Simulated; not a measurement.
**SiH4 (triplet): trial inputs and their diagnosis at scale of all distances = 1.726**

2 inputs are run for SiH4 (triplet) as typed; the log has to tell whether the result can be used and what must change.

Program: an electronic-structure code, Gaussian basis. Level of theory: the settings change from run to run. These are calculated values, not measurements.

14 further runs of the same task are left out: 12 that didn't finish, 2 set aside as unsound or not needed.

### Step 1. The geometry

The geometry derives from a PBE0/def2-TZVP stationary point (not a proven minimum). All distances are scaled together.

5 atoms, charge 0, spin multiplicity 3.

Atoms are counted from 1 here; the program's logs count them from 0.

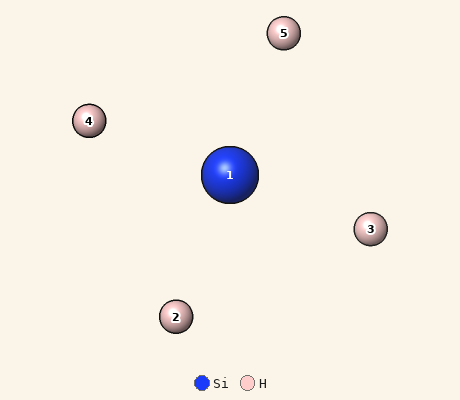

The geometry (silicon blue, hydrogen pink); atoms are numbered from 1 in the order of the file.

### Step 2. Attempt 1

Contents of in.yaml:

```yaml
crystal:
  periodic: [false, false, false]
  atoms:
    - {symbol: Si, position_ang: [0.000000, 0.000000, 0.000000]}
    - {symbol: H, position_ang: [-0.019892, 1.872895, 1.859896]}
    - {symbol: H, position_ang: [-0.028474, -1.859993, 1.872688]}
    - {symbol: H, position_ang: [0.028474, 1.859993, -1.872688]}
    - {symbol: H, position_ang: [0.019892, -1.872895, -1.859896]}
basis:
  gaussian: {orbitals: 6-31G}
magnetization: {spin_polarized: false, initial_magnetization: 2}
correlation: {active_space: {ras: {orbitals: [3, 2, 11], electrons: 5, max_holes: 2, max_particles: 2}, fixed_orbitals: true}}
```

Run with:

```
$ dft run in.yaml --threads 1 --pin off --events-out ev --progress --plain --max-ram 2393MiB
```

The program printed:

```text
Functional definition: HF
  name "HF"
  cite "Fock, Z. Phys. 61, 126 (1930) doi:10.1007/BF01340294"
  parent pbe
  exchange = exact_x
  correlation = 0
268 factors; integrals over basis functions are off by at most 1.3e-4 eV
mean field evaluation 1: about -7909.4677 eV, gradient 9.3e0 eV
mean field evaluation 2: about -7909.4681 eV, gradient 9.3e0 eV
mean field evaluation 4: about -7910.2851 eV, gradient 3.9e-1 eV
mean field evaluation 8: about -7910.2869 eV, gradient 7.7e-4 eV
mean field evaluation 16: about -7910.6454 eV, gradient 2.2e0 eV
mean field evaluation 32: about -7911.8108 eV, gradient 5.5e-2 eV
mean field -7911.81088508 eV, -290.7536872085 hartree, gradient 1.4e-6 eV, S^2 2.000000; 3 other end points of the search recorded, 0 dependent functions left out
reference -7911.81088508 eV, -290.7536872085 hartree; 10, 8 occupied and 11, 13 virtual orbitals, 268 factors
Error: 5 electrons in 16 orbitals form no window around the highest filled level of the reference
```

Run time: 0.15 s. Hardware: 1 thread of Arm Neoverse V1, shared host.

What is wrong: The run stopped with an error. The electron count of the restricted space is wrong. Fix: count the correlated electrons again.

### Step 3. Attempt 2

Contents of in.yaml:

```yaml
crystal:
  periodic: [false, false, false]
  atoms:
    - {symbol: Si, position_ang: [0.000000, 0.000000, 0.000000]}
    - {symbol: H, position_ang: [-0.019892, 1.872895, 1.859896]}
    - {symbol: H, position_ang: [-0.028474, -1.859993, 1.872688]}
    - {symbol: H, position_ang: [0.028474, 1.859993, -1.872688]}
    - {symbol: H, position_ang: [0.019892, -1.872895, -1.859896]}
basis:
  gaussian: {orbitals: "6-31G*"}
magnetization: {spin_polarized: false, initial_magnetization: 2}
correlation: {active_space: {ras: {orbitals: [3, 2, 17], electrons: 28, max_holes: 2, max_particles: 2}, fixed_orbitals: true}}
```

Same command.

The program printed:

```text
Functional definition: HF
  name "HF"
  cite "Fock, Z. Phys. 61, 126 (1930) doi:10.1007/BF01340294"
  parent pbe
  exchange = exact_x
  correlation = 0
297 factors; integrals over basis functions are off by at most 2.0e-4 eV
mean field evaluation 1: about -7909.5865 eV, gradient 9.5e0 eV
mean field evaluation 2: about -7909.5946 eV, gradient 9.5e0 eV
mean field evaluation 4: about -7910.4081 eV, gradient 4.0e-1 eV
mean field evaluation 8: about -7910.4098 eV, gradient 8.5e-5 eV
mean field evaluation 16: about -7910.4098 eV, gradient 1.2e-5 eV
mean field evaluation 32: about -7911.9520 eV, gradient 1.1e-1 eV
mean field -7911.95208712 eV, -290.7588762879 hartree, gradient 1.0e-6 eV, S^2 2.000000; 3 other end points of the search recorded, 0 dependent functions left out
reference -7911.95208712 eV, -290.7588762879 hartree; 10, 8 occupied and 17, 19 virtual orbitals, 297 factors
Error: 28 electrons in 22 orbitals form no window around the highest filled level of the reference
```

It took 0.18 s on 1 thread of Arm Neoverse V1, shared host.

**Diagnosis.** The run stopped with an error. The electron count of the restricted space is wrong. Fix: count the correlated electrons again.

### Step 4. Summary

| attempt | level | ended | cause | time |
| --- | --- | --- | --- | --- |
| 1 | CISD/6-31G | stopped by an error | the electron count of the restricted space is wrong | 0.15 s |
| 2 | CISD/6-31G* | stopped by an error | the electron count of the restricted space is wrong | 0.18 s |

2 stopped by an error.
